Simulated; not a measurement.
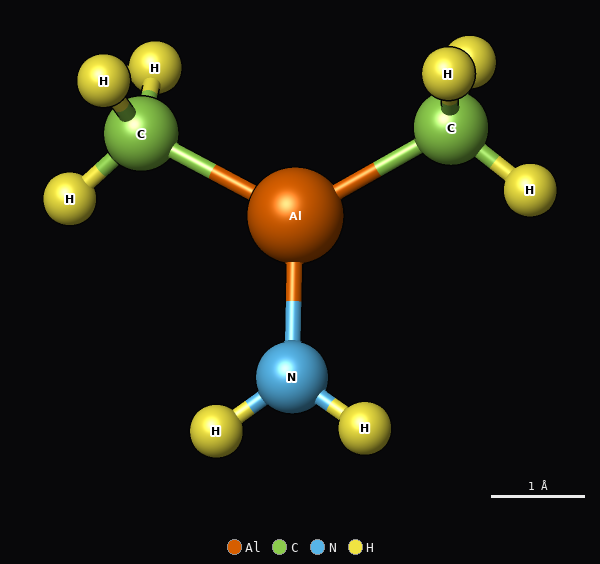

**Figure 1.** The structure as given in the input (ball-and-stick view, seen at a tilt). Sticks mark near contacts. Bond lengths as drawn: Al–C 1.95 Å, Al–N 1.78 Å, C–H 1.09 to 1.10 Å and H–N 1.01 Å.

# Run report: C2H8AlN, geometry relaxation

C2H8AlN, computed with RKS PBE0-D4/def2-TZVP.

The input:
```yaml
crystal:
  periodic: [false, false, false]
  atoms:
    - {symbol: Al, position_ang: [-0.237523, -0.306063, -0.026021]}
    - {symbol: C, position_ang: [-0.297877, 0.315588, -1.877421]}
    - {symbol: C, position_ang: [1.325234, -1.167190, 0.770243]}
    - {symbol: N, position_ang: [-1.709307, -0.159600, 0.958289]}
    - {symbol: H, position_ang: [0.597120, 0.888739, -2.138966]}
    - {symbol: H, position_ang: [-1.167071, 0.947455, -2.079457]}
    - {symbol: H, position_ang: [-0.341192, -0.528310, -2.574368]}
    - {symbol: H, position_ang: [1.248780, -1.251482, 1.857726]}
    - {symbol: H, position_ang: [2.245661, -0.620092, 0.543583]}
    - {symbol: H, position_ang: [1.460199, -2.179833, 0.375139]}
    - {symbol: H, position_ang: [-2.582093, 0.227871, 0.638473]}
    - {symbol: H, position_ang: [-1.803475, -0.480368, 1.908239]}
basis:
  gaussian: {orbitals: def2-TZVP}
hamiltonian: {xc: pbe0, dispersion: d4}
relax: {f_tol: 0.005, max_steps: 200}
```

Hardware: 4 threads of Arm Neoverse V1, 23 GiB of memory available, shared host.

Launch command:
```bash
dft run in.yaml --threads 4 --pin off --events-out ev --progress --plain --max-ram 9574MiB
```

The program's output:
```
Functional definition: PBE0
  name "PBE0"
  cite "Adamo & Barone, J. Chem. Phys. 110, 6158 (1999) doi:10.1063/1.478522"
  cite "Perdew, Burke & Ernzerhof, Phys. Rev. Lett. 77, 3865 (1996) doi:10.1103/PhysRevLett.77.3865"
  parent pbe
  parameter a = 0.25
  parameter kappa = 0.804
  parameter beta = 0.06672455060314922
  exchange = (1 - a)*pbe_x(kappa = kappa, mu = beta*pi^2/3) + a*exact_x
  correlation = pbe_c(beta = beta)
1146 factors; their error is unknown
mean field evaluation 1: about -10270.1209 eV, gradient 9.1e1 eV
mean field evaluation 2: about -10257.2546 eV, gradient 1.1e2 eV
mean field evaluation 4: about -10286.9637 eV, gradient 6.5e0 eV
mean field evaluation 8: about -10287.0604 eV, gradient 9.7e-2 eV
mean field evaluation 16: about -10287.0663 eV, gradient 1.6e-5 eV
mean field -10287.06632676 eV, -378.0427146846 hartree, gradient 1.6e-5 eV, S^2 0.000000; 0 other end points of the search recorded, 0 dependent functions left out
the calculation of the forces begins
reference -10287.06636199 eV, -378.0427159789 hartree; 20, 20 occupied and 158, 158 virtual orbitals, 1146 factors
relax step   1: F+E_penalty+E_count = -10287.22556248 eV  Δ(F+E_penalty+E_count) = +0.000e0 eV  max|allowed force component| = 9.997e-2 eV/Å  Δτ_max = 0.0000 Å  (27 SCF iters, accepted)
these checks for a lower state are left out or cut short: starts, cluster_reference, orbital_swaps, neighbouring_geometries, increment
1146 factors; their error is unknown
mean field -10287.06768818 eV, -378.0427647155 hartree, gradient 1.4e-5 eV, S^2 0.000000; 0 other end points of the search recorded, 0 dependent functions left out
[... from here on the field's lines of each further geometry are left out, up to the last ...]
relax step   2: F+E_penalty+E_count = -10287.22692038 eV  Δ(F+E_penalty+E_count) = -1.358e-3 eV  max|allowed force component| = 4.295e-2 eV/Å  Δτ_max = 0.0305 Å  (29 SCF iters, accepted)
relax step   3: F+E_penalty+E_count = -10287.22715004 eV  Δ(F+E_penalty+E_count) = -2.297e-4 eV  max|allowed force component| = 1.638e-2 eV/Å  Δτ_max = 0.0050 Å  (30 SCF iters, accepted)
relax step   4: F+E_penalty+E_count = -10287.22733773 eV  Δ(F+E_penalty+E_count) = -1.877e-4 eV  max|allowed force component| = 8.449e-3 eV/Å  Δτ_max = 0.0129 Å  (29 SCF iters, accepted)
relax step   5: F+E_penalty+E_count = -10287.22763326 eV  Δ(F+E_penalty+E_count) = -2.955e-4 eV  max|allowed force component| = 3.008e-2 eV/Å  Δτ_max = 0.0346 Å  (28 SCF iters, accepted)
relax step   6: F+E_penalty+E_count = -10287.22785036 eV  Δ(F+E_penalty+E_count) = -2.171e-4 eV  max|allowed force component| = 4.768e-2 eV/Å  Δτ_max = 0.0314 Å  (29 SCF iters, accepted)
relax step   7: F+E_penalty+E_count = -10287.22808120 eV  Δ(F+E_penalty+E_count) = -2.308e-4 eV  max|allowed force component| = 4.525e-2 eV/Å  Δτ_max = 0.0212 Å  (28 SCF iters, accepted)
relax step   8: F+E_penalty+E_count = -10287.22832156 eV  Δ(F+E_penalty+E_count) = -2.404e-4 eV  max|allowed force component| = 3.895e-2 eV/Å  Δτ_max = 0.0324 Å  (29 SCF iters, accepted)
relax step   9: F+E_penalty+E_count = -10287.22754634 eV  Δ(F+E_penalty+E_count) = +7.752e-4 eV  max|allowed force component| = 7.063e-2 eV/Å  Δτ_max = 0.0524 Å  (29 SCF iters, rejected (line search))
relax step  10: F+E_penalty+E_count = -10287.22852446 eV  Δ(F+E_penalty+E_count) = -2.029e-4 eV  max|allowed force component| = 2.986e-2 eV/Å  Δτ_max = 0.0257 Å  (28 SCF iters, accepted)
relax step  11: F+E_penalty+E_count = -10287.22847300 eV  Δ(F+E_penalty+E_count) = +5.146e-5 eV  max|allowed force component| = 5.042e-2 eV/Å  Δτ_max = 0.0375 Å  (29 SCF iters, rejected (line search))
relax step  12: F+E_penalty+E_count = -10287.22867382 eV  Δ(F+E_penalty+E_count) = -1.494e-4 eV  max|allowed force component| = 9.426e-3 eV/Å  Δτ_max = 0.0183 Å  (30 SCF iters, accepted)
relax step  13: F+E_penalty+E_count = -10287.22873416 eV  Δ(F+E_penalty+E_count) = -6.034e-5 eV  max|allowed force component| = 7.901e-3 eV/Å  Δτ_max = 0.0229 Å  (29 SCF iters, accepted)
relax step  14: F+E_penalty+E_count = -10287.22876037 eV  Δ(F+E_penalty+E_count) = -2.621e-5 eV  max|allowed force component| = 7.221e-3 eV/Å  Δτ_max = 0.0193 Å  (30 SCF iters, accepted)
the calculation of the forces begins
reference -10287.06951330 eV, -378.0428317876 hartree; 20, 20 occupied and 158, 158 virtual orbitals, 1146 factors
relax step  15: F+E_penalty+E_count = -10287.22876858 eV  Δ(F+E_penalty+E_count) = -8.207e-6 eV  max|allowed force component| = 4.600e-3 eV/Å  Δτ_max = 0.0066 Å  (31 SCF iters, accepted)
1146 factors; their error is unknown
mean field evaluation 128: about -10287.0695 eV, gradient 1.4e-2 eV
```

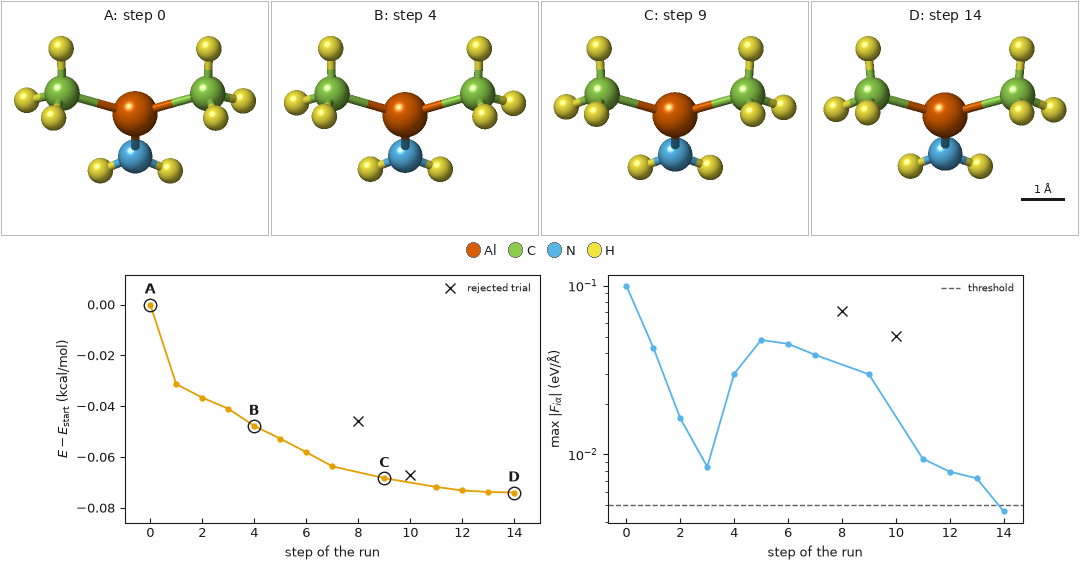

**Figure 2.** Frames of the relaxation (ball-and-stick view, seen at a tilt) above the curves, on which the letters mark them (the first geometry is step 0 here and step 1 in the log).

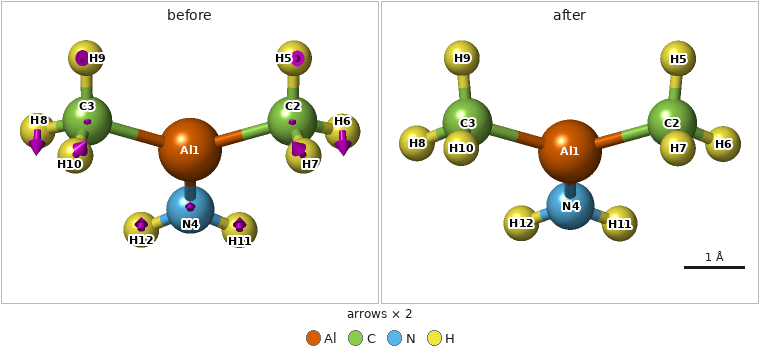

**Figure 3.** Before (left) and after (right) the relaxation, at one scale (ball-and-stick view, seen at a tilt). The pink arrows give the displacements, magnified 2 times. Over 14 geometry steps the energy falls by 0.07 kcal/mol. Largest force component: 0.1 eV/Å at the start, 0.0046 eV/Å at the end. The line search rejected the trial steps at points 8, 10 (counted from 0) and went back. The largest moves after the best rigid fit, 0.24 Å, are those of H6 and H8. Largest moves by element: H 0.24 Å, N 0.08 Å, C 0.04 Å, Al 0.03 Å. (Atoms are counted from 1 in the order of the input.)

```
mean field -10287.06947840 eV, -378.0428305050 hartree, gradient 3.8e-5 eV, S^2 0.000000; 1 other end points of the search recorded, 0 dependent functions left out
the calculation of the forces begins
reference -10287.06951330 eV, -378.0428317876 hartree; 20, 20 occupied and 158, 158 virtual orbitals, 1146 factors
Total energy: -10287.22880348 eV, -378.0486855939 hartree
Atom 0 at    -0.251887    -0.333581    -0.032590 Å, force    -0.000901    -0.000989     0.000006 eV/Å
Atom 1 at    -0.311530     0.277447    -1.887483 Å, force    -0.000107    -0.000673     0.004600 eV/Å
Atom 2 at     1.309666    -1.202852     0.757005 Å, force    -0.003822     0.003225    -0.001199 eV/Å
Atom 3 at    -1.685603    -0.088962     0.983259 Å, force    -0.000135     0.001015     0.000872 eV/Å
Atom 4 at     0.478263     1.008561    -2.089062 Å, force     0.001500     0.002212    -0.000946 eV/Å
Atom 5 at    -1.265615     0.742398    -2.148818 Å, force    -0.002042     0.001358    -0.000767 eV/Å
Atom 6 at    -0.147648    -0.552544    -2.582583 Å, force     0.000502    -0.002745    -0.003217 eV/Å
Atom 7 at     1.159518    -1.469324     1.806377 Å, force    -0.000071    -0.000601     0.002786 eV/Å
Atom 8 at     2.191936    -0.556619     0.703361 Å, force     0.002916     0.001535     0.000596 eV/Å
Atom 9 at     1.566510    -2.120210     0.217204 Å, force     0.001407    -0.003837    -0.001754 eV/Å
Atom 10 at    -2.541843     0.345762     0.679605 Å, force     0.000469     0.000121    -0.000305 eV/Å
Atom 11 at    -1.763311    -0.363361     1.949186 Å, force     0.000285    -0.000620    -0.000672 eV/Å
Dipole moment:    -0.108144     0.018883     0.076868 e Å
```

Trajectory as extended XYZ (Å, eV, eV/Å), 9 of the 15 frames kept, from step=1 to step=15:
```
12
Properties=species:S:1:pos:R:3:forces:R:3 step=1 energy=-10287.22556
Al   -0.2375   -0.3061   -0.0260   -0.0835  -0.1000  -0.0049
C    -0.2979    0.3156   -1.8774    0.0073   0.0536   0.0122
C     1.3252   -1.1672    0.7702    0.0174   0.0461   0.0281
N    -1.7093   -0.1596    0.9583    0.0512  -0.0011  -0.0321
H     0.5971    0.8887   -2.1390   -0.0020  -0.0004  -0.0099
H    -1.1671    0.9475   -2.0795    0.0007  -0.0032  -0.0016
H    -0.3412   -0.5283   -2.5744    0.0060  -0.0106   0.0126
H     1.2488   -1.2515    1.8577    0.0003  -0.0030  -0.0019
H     2.2457   -0.6201    0.5436    0.0062  -0.0076   0.0031
H     1.4602   -2.1798    0.3751   -0.0106   0.0039  -0.0139
H    -2.5821    0.2279    0.6385    0.0018   0.0136   0.0012
H    -1.8035   -0.4804    1.9082    0.0052   0.0088   0.0071
12
Properties=species:S:1:pos:R:3:forces:R:3 step=3 energy=-10287.22715
Al   -0.2459   -0.3289   -0.0337   -0.0164   0.0106   0.0160
C    -0.2996    0.3126   -1.8786   -0.0039  -0.0002  -0.0011
C     1.3240   -1.1703    0.7698   -0.0015  -0.0023   0.0030
N    -1.7093   -0.1618    0.9571    0.0136   0.0022  -0.0087
H     0.5899    0.8991   -2.1293   -0.0012  -0.0026   0.0037
H    -1.1759    0.9339   -2.0823    0.0004  -0.0048   0.0009
H    -0.3258   -0.5270   -2.5818    0.0033   0.0014  -0.0046
H     1.2404   -1.2653    1.8558   -0.0024  -0.0023  -0.0036
H     2.2390   -0.6098    0.5540   -0.0044   0.0003  -0.0015
H     1.4748   -2.1775    0.3662    0.0058  -0.0010  -0.0007
H    -2.5756    0.2460    0.6445    0.0051  -0.0021   0.0005
H    -1.7976   -0.4644    1.9137    0.0016   0.0007  -0.0038
12
Properties=species:S:1:pos:R:3:forces:R:3 step=5 energy=-10287.22763
Al   -0.2476   -0.3287   -0.0325    0.0152  -0.0257  -0.0236
C    -0.3028    0.3044   -1.8802   -0.0038  -0.0120  -0.0186
C     1.3201   -1.1779    0.7670    0.0070  -0.0216  -0.0015
N    -1.7031   -0.1447    0.9628   -0.0119   0.0033   0.0122
H     0.5699    0.9219   -2.1163   -0.0113   0.0045  -0.0052
H    -1.1980    0.8946   -2.0952    0.0153  -0.0015  -0.0003
H    -0.2881   -0.5340   -2.5865    0.0033   0.0174   0.0254
H     1.2212   -1.3081    1.8483    0.0083   0.0050  -0.0127
H     2.2277   -0.5944    0.5816   -0.0010  -0.0055   0.0124
H     1.4966   -2.1697    0.3345   -0.0098   0.0301   0.0047
H    -2.5679    0.2664    0.6513   -0.0097   0.0065  -0.0014
H    -1.7897   -0.4432    1.9206   -0.0016  -0.0003   0.0086
12
Properties=species:S:1:pos:R:3:forces:R:3 step=6 energy=-10287.22785
Al   -0.2490   -0.3304   -0.0326    0.0181  -0.0247  -0.0248
C    -0.3045    0.2992   -1.8815   -0.0027  -0.0094  -0.0346
C     1.3180   -1.1826    0.7650    0.0207  -0.0305   0.0024
N    -1.7001   -0.1344    0.9667   -0.0130   0.0027   0.0129
H     0.5558    0.9379   -2.1094   -0.0262  -0.0057  -0.0033
H    -1.2119    0.8684   -2.1046    0.0306  -0.0094   0.0022
H    -0.2626   -0.5387   -2.5879    0.0014   0.0326   0.0378
H     1.2095   -1.3367    1.8428    0.0118   0.0078  -0.0300
H     2.2214   -0.5851    0.6015   -0.0153  -0.0170   0.0163
H     1.5102   -2.1632    0.3128   -0.0136   0.0477   0.0141
H    -2.5633    0.2810    0.6567   -0.0100   0.0063  -0.0015
H    -1.7851   -0.4286    1.9260   -0.0017  -0.0005   0.0085
12
Properties=species:S:1:pos:R:3:forces:R:3 step=8 energy=-10287.22832
Al   -0.2502   -0.3320   -0.0327   -0.0069  -0.0041   0.0019
C    -0.3067    0.2915   -1.8837   -0.0026   0.0102  -0.0353
C     1.3152   -1.1896    0.7620    0.0293  -0.0189   0.0155
N    -1.6972   -0.1212    0.9723    0.0064   0.0088   0.0008
H     0.5288    0.9660   -2.1028   -0.0283  -0.0216   0.0049
H    -1.2330    0.8230   -2.1223    0.0327  -0.0191   0.0073
H    -0.2191   -0.5467   -2.5851   -0.0011   0.0304   0.0245
H     1.1919   -1.3860    1.8315    0.0052   0.0062  -0.0389
H     2.2131   -0.5733    0.6390   -0.0290  -0.0224   0.0056
H     1.5296   -2.1483    0.2749   -0.0061   0.0362   0.0169
H    -2.5560    0.3070    0.6666    0.0009  -0.0035  -0.0005
H    -1.7779   -0.4036    1.9358   -0.0005  -0.0020  -0.0026
12
Properties=species:S:1:pos:R:3:forces:R:3 step=10 energy=-10287.22852
Al   -0.2500   -0.3299   -0.0317   -0.0080  -0.0068   0.0011
C    -0.3077    0.2879   -1.8844   -0.0025   0.0116  -0.0275
C     1.3138   -1.1928    0.7605    0.0241  -0.0123   0.0150
N    -1.6934   -0.1098    0.9764    0.0015   0.0019  -0.0007
H     0.5156    0.9779   -2.1004   -0.0206  -0.0170   0.0045
H    -1.2422    0.8009   -2.1301    0.0250  -0.0143   0.0064
H    -0.1993   -0.5498   -2.5828   -0.0013   0.0218   0.0179
H     1.1833   -1.4093    1.8250    0.0035   0.0055  -0.0299
H     2.2088   -0.5693    0.6566   -0.0224  -0.0167   0.0031
H     1.5380   -2.1406    0.2576   -0.0050   0.0260   0.0125
H    -2.5534    0.3157    0.6697    0.0047  -0.0012   0.0014
H    -1.7750   -0.3942    1.9392    0.0010   0.0016  -0.0038
12
Properties=species:S:1:pos:R:3:forces:R:3 step=11 energy=-10287.22847 accepted=F
Al   -0.2550   -0.3412   -0.0349    0.0149   0.0504   0.0191
C    -0.3098    0.2815   -1.8860   -0.0087  -0.0129  -0.0264
C     1.3112   -1.1985    0.7582    0.0100  -0.0303   0.0030
N    -1.6890   -0.0969    0.9809   -0.0057  -0.0090  -0.0029
H     0.4953    0.9957   -2.0909   -0.0127  -0.0142   0.0114
H    -1.2555    0.7682   -2.1408    0.0161  -0.0100   0.0040
H    -0.1688   -0.5506   -2.5848   -0.0031   0.0186   0.0038
H     1.1702   -1.4429    1.8149    0.0022   0.0032  -0.0203
H     2.1978   -0.5593    0.6820   -0.0222  -0.0072  -0.0021
H     1.5567   -2.1294    0.2348    0.0030   0.0142   0.0146
H    -2.5463    0.3354    0.6765    0.0053  -0.0035   0.0010
H    -1.7684   -0.3754    1.9456    0.0008   0.0006  -0.0051
12
Properties=species:S:1:pos:R:3:forces:R:3 step=13 energy=-10287.22873
Al   -0.2517   -0.3332   -0.0325   -0.0008   0.0047   0.0031
C    -0.3100    0.2815   -1.8861   -0.0012  -0.0015  -0.0079
C     1.3112   -1.1988    0.7583    0.0049  -0.0068   0.0015
N    -1.6887   -0.0968    0.9808   -0.0008  -0.0001   0.0000
H     0.4931    0.9968   -2.0929   -0.0048  -0.0040   0.0018
H    -1.2567    0.7650   -2.1418    0.0058  -0.0031   0.0014
H    -0.1671   -0.5519   -2.5825   -0.0008   0.0068   0.0030
H     1.1688   -1.4462    1.8137    0.0010   0.0014  -0.0070
H     2.1984   -0.5609    0.6849   -0.0059  -0.0035   0.0006
H     1.5555   -2.1280    0.2322    0.0001   0.0065   0.0048
H    -2.5463    0.3347    0.6761    0.0019  -0.0006   0.0002
H    -1.7680   -0.3753    1.9454    0.0006   0.0002  -0.0016
12
Properties=species:S:1:pos:R:3:forces:R:3 step=15 energy=-10287.22877
Al   -0.2519   -0.3336   -0.0326   -0.0009  -0.0010   0.0000
C    -0.3115    0.2774   -1.8875   -0.0001  -0.0007   0.0046
C     1.3097   -1.2029    0.7570   -0.0038   0.0032  -0.0012
N    -1.6856   -0.0890    0.9833   -0.0001   0.0010   0.0009
H     0.4783    1.0086   -2.0891    0.0015   0.0022  -0.0009
H    -1.2656    0.7424   -2.1488   -0.0020   0.0014  -0.0008
H    -0.1476   -0.5525   -2.5826    0.0005  -0.0027  -0.0032
H     1.1595   -1.4693    1.8064   -0.0001  -0.0006   0.0028
H     2.1919   -0.5566    0.7034    0.0029   0.0015   0.0006
H     1.5665   -2.1202    0.2172    0.0014  -0.0038  -0.0018
H    -2.5418    0.3458    0.6796    0.0005   0.0001  -0.0003
H    -1.7633   -0.3634    1.9492    0.0003  -0.0006  -0.0007
```

Summary:

```tsv
quantity	value
outcome	converged
total energy	−10287.2288 eV
mean-field energy	−10287.0695 eV
dispersion energy	−0.1593 eV
SCF solution under orbital rotations	stable
largest force (length of the vector) at the end	0.005 eV/Å
dipole moment	0.64 D
wall time	37 s (CPU time 2.2 min)
peak memory	0.59 GiB
```
